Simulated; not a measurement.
# CHGaN+ (singlet): correlated methods under varied settings

What do other methods and options give for CHGaN+ (singlet) at this geometry, and how long do they take?

Program: an electronic-structure code, Gaussian basis. Level of theory: the settings change from run to run. These are calculated values, not measurements.

23 further runs of the same task are left out: 1 for a known fault of the program, 12 that didn't finish, 10 set aside as unsound or not needed.

## Step 1: What is computed

The geometry is a PBE0/def2-TZVP stationary point (not a proven minimum) of the parent state, kept for this charge and spin. No spin-orbit coupling is included. The filled d shell of Ga may be among the frozen orbitals whatever the setting's name suggests; the logs give the count.

4 atoms, charge 1, spin multiplicity 1.

Atoms are counted from 1 here; the program's logs count them from 0.

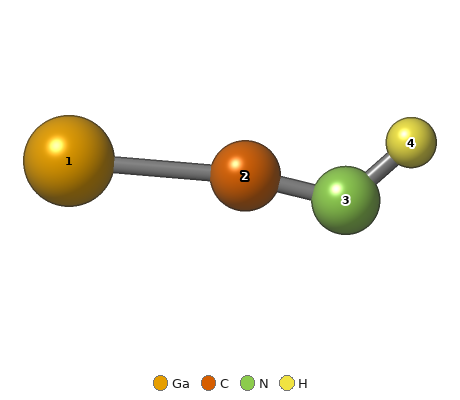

The structure; gallium amber, carbon orange, nitrogen green, hydrogen yellow; atoms are numbered from 1 in the order of the file.

## Step 2: CCSDT(Q) on RHF/STO-3G

The input, in.yaml:

```yaml
crystal:
  periodic: [false, false, false]
  atoms:
    - {symbol: Ga, position_ang: [0.000000, -0.132008, 2.319795]}
    - {symbol: C, position_ang: [-0.000016, -0.095480, 0.254663]}
    - {symbol: N, position_ang: [0.000004, -0.262209, -0.940907]}
    - {symbol: H, position_ang: [0.000012, 0.489697, -1.633551]}
basis:
  gaussian: {orbitals: STO-3G}
total_charge: 1
magnetization: {spin_polarized: false}
correlation: {method: ccsdt_q, electrons: outside_noble_gas}
scf: {lower_state_search: off}
```

On the command line:

```bash
$ dft run in.yaml --threads 1 --pin off --events-out ev --progress --plain --max-ram 2393MiB
```

Log, shortened:

```text
Functional definition: HF
  name "HF"
  cite "Fock, Z. Phys. 61, 126 (1930) doi:10.1007/BF01340294"
  parent pbe
[...]
407 factors; integrals over basis functions are off by at most 8.0e-8 eV
[...]
mean field -54213.45517133 eV, -1992.3077303467 hartree, gradient 2.5e-6 eV, S^2 0.000000; 0 other end points of the search recorded, 0 dependent functions left out
16 core orbitals not correlated, not the lowest: weight in the atoms' cores, before any rotation towards them, 0.641 or more for the frozen orbitals, at most 0.264 for the correlated occupied ones
reference -54213.45517133 eV, -1992.3077303467 hartree; 6, 6 occupied and 7, 7 virtual orbitals, 407 factors
second order -4.70327105 eV of doubles, -0.00000000 eV of singles
cycle   1  -4.73925050 eV  change   -3.6e-2 eV  update   1.4e-1
[...]
cycle  16  -5.49591890 eV  change   -8.2e-7 eV  update   2.9e-7
perturbative correction -0.01087883 eV, -0.0003997897 hartree
Total energy: -54218.96196906 eV, -1992.5101014306 hartree
Checks for a lower state left out: stability, starts, cluster_reference, orbital_swaps, neighbouring_geometries, increment
```

Wall time 1.9 s (1 thread of AMD EPYC, shared host).

From the report: correlation -5.5068 eV; T1 0.024; largest double amplitude 0.14.

## Step 3: BCCD on RHF/def2-SVP

in.yaml: that of step 2 with these lines changed.

```diff
@@ -8,6 +8,6 @@
 basis:
-  gaussian: {orbitals: STO-3G}
+  gaussian: {orbitals: def2-SVP}
 total_charge: 1
 magnetization: {spin_polarized: false}
-correlation: {method: ccsdt_q, electrons: outside_noble_gas}
-scf: {lower_state_search: off}
+correlation: {method: bccd, electrons: outside_noble_gas}
+output: {forces: true}
```

The command is unchanged.

Log, shortened:

```text
Functional definition: HF
  name "HF"
  cite "Fock, Z. Phys. 61, 126 (1930) doi:10.1007/BF01340294"
  parent pbe
[...]
659 factors; integrals over basis functions are off by at most 1.2e-3 eV
[...]
mean field -54845.47073958 eV, -2015.5338740844 hartree, gradient 2.3e-6 eV, S^2 0.000000; 0 other end points of the search recorded, 0 dependent functions left out
16 core orbitals not correlated, not the lowest: weight in the atoms' cores, before any rotation towards them, 0.992 or more for the frozen orbitals, at most 0.004 for the correlated occupied ones
reference -54845.47073958 eV, -2015.5338740844 hartree; 6, 6 occupied and 43, 43 virtual orbitals, 659 factors
second order -8.67028522 eV of doubles, -0.00000000 eV of singles
cycle   1  -8.68334626 eV  change   -1.3e-2 eV  update   1.2e-1
[...]
cycle  13  -9.22000395 eV  change   -5.7e-6 eV  update   3.4e-6
[...]
Total energy: -54854.69074354 eV, -2015.8727029802 hartree
Atom 0 at     0.000000    -0.132008     2.319795 Å, force     0.000021    -0.100998     3.017462 eV/Å
Atom 1 at    -0.000016    -0.095480     0.254663 Å, force     0.000035    -1.233966    -5.934139 eV/Å
Atom 2 at     0.000004    -0.262209    -0.940907 Å, force    -0.000072     1.878541     4.022663 eV/Å
Atom 3 at     0.000012     0.489697    -1.633551 Å, force     0.000016    -0.543576    -1.105986 eV/Å
Dipole moment:    -0.000001     0.265250    -0.854426 e Å
```

Wall time 11 s (1 thread of AMD EPYC, shared host).

From the report: correlation -9.2200 eV; largest double amplitude 0.08.

## Step 4: MP2 on UHF/cc-pVDZ

in.yaml: that of step 3 with these lines changed.

```diff
@@ -8,6 +8,6 @@
 basis:
-  gaussian: {orbitals: def2-SVP}
+  gaussian: {orbitals: cc-pVDZ}
 total_charge: 1
-magnetization: {spin_polarized: false}
-correlation: {method: bccd, electrons: outside_noble_gas}
-output: {forces: true}
+magnetization: {spin_polarized: true, initial_magnetization: 0}
+correlation: {method: mp2, electrons: outside_noble_gas}
+scf: {lower_state_search: light}
```

Same command.

Log, shortened:

```text
Functional definition: HF
  name "HF"
  cite "Fock, Z. Phys. 61, 126 (1930) doi:10.1007/BF01340294"
  parent pbe
[...]
638 factors; integrals over basis functions are off by at most 1.5e-3 eV
[...]
mean field -54853.67121090 eV, -2015.8352358467 hartree, gradient 1.9e-6 eV, S^2 0.000000; 7 other end points of the search recorded, 0 dependent functions left out
16 core orbitals not correlated, not the lowest: weight in the atoms' cores, before any rotation towards them, 0.991 or more for the frozen orbitals, at most 0.005 for the correlated occupied ones
reference -54853.67121090 eV, -2015.8352358467 hartree; 6, 6 occupied and 38, 38 virtual orbitals, 638 factors
second order -8.62065481 eV of doubles, -0.00000000 eV of singles
Total energy: -54862.29186571 eV, -2016.1520390677 hartree
```

It took 9.5 s on 1 thread of AMD EPYC, shared host.

From the report: ⟨S²⟩ of the determinant 0.000 (pure singlet: 0.00).

## Step 5: All runs side by side

Where basis and cores are those of an earlier RCCSDT(Q)/cc-pVDZ run (-54863.3789 eV), and the state is the same kind, the miss against it is given.

| level | correlated | functions | energy (eV) | from RCCSDT(Q) (meV) | time |
| --- | --- | --- | --- | --- | --- |
| CCSDT(Q) on RHF/STO-3G | outside noble gas | 29 | -54218.9620 |  | 1.9 s |
| BCCD on RHF/def2-SVP | outside noble gas | 65 | -54854.6907 |  | 11 s |
| MP2 on UHF/cc-pVDZ | outside noble gas | 60 | -54862.2919 | 1087.0 | 9.5 s |

## Step 6: What came out

```
quantity                          value
    runs                              3
quickest  CCSDT(Q) on RHF/STO-3G, 1.9 s
 slowest     BCCD on RHF/def2-SVP, 11 s
```

Total energies in different bases, with other cores or another treatment of relativity can't be set against each other. BCCD on RHF/def2-SVP took 6 times as long as CCSDT(Q) on RHF/STO-3G; the jobs differ in more than the method.
